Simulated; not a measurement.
# Band structure of YPd₃

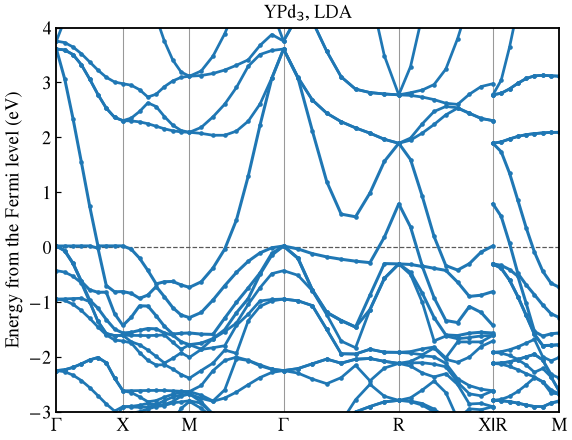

YPd₃ in the cubic space group Pm3̄m, with a = 4.068 Å. These bands were taken from an LDA calculation by the program (a plane-wave cutoff of 420 eV and 8 × 8 × 8 k-points). Dots are the computed points. Zero is the Fermi level.

There is no gap: four bands pass through the Fermi level on the path. The lowest of them runs from −1.79 eV between M and R (about 25 % of the way from M) to 0.02 eV at Γ. Another, higher up, runs from −1.62 eV between M and R (about 25 % of the way from M) to 0.02 eV at Γ. The run leaves out spin–orbit coupling, which splits some of these bands by up to a few tenths of an eV.

Run time: 4.1 s on 4 threads of Intel Xeon Platinum 8488C (Sapphire Rapids), shared host (SCF, states at listed k-points, bands and DOS, LDA, YPd3, 4 atoms, k-mesh 8×8×8, cutoff 420 eV, dense mesh 12×12×12).
